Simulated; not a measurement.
# Structure of MnNiSi

MnNiSi, orthorhombic, space group Pnma (No. 62), with a = 5.756 Å, b = 3.522 Å and c = 6.833 Å. The picture shows the structure after relaxing cell and atoms with PBE with D3(BJ) dispersion.

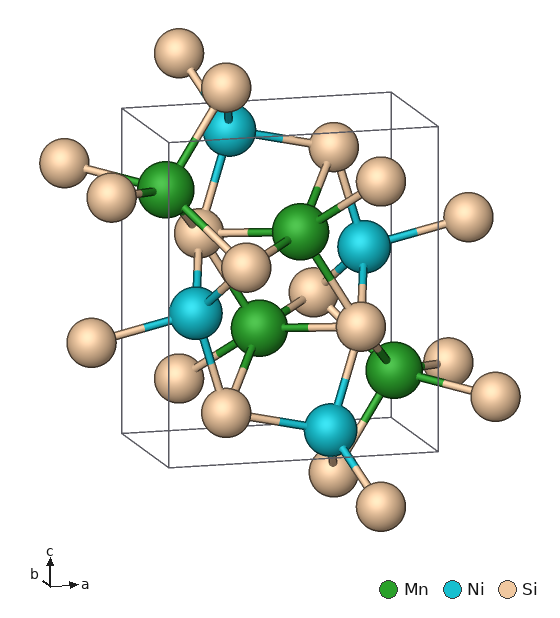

The frame is the conventional cell. Atoms beyond the cell are drawn where they complete the neighbours of those inside.

## Exercises

1. By how many Si atoms is Mn surrounded, and in which shape?
2. By how many Si atoms is Ni surrounded, and in which shape?

## Answers

1. Five Si, at the corners of a square pyramid, 2.44–2.53 Å away.
2. Four Si, at the corners of a distorted tetrahedron, 2.23–2.28 Å away.

The run says nothing on whether this crystal structure is the stable one.

Cost of the run (cell relaxation, PBE+D3(BJ), spin-polarised, MnSiNi, 12 atoms, k-mesh 6×8×6, cutoff 420 eV): 5.7 min of wall time on 8 threads of Arm Neoverse N1, shared host.
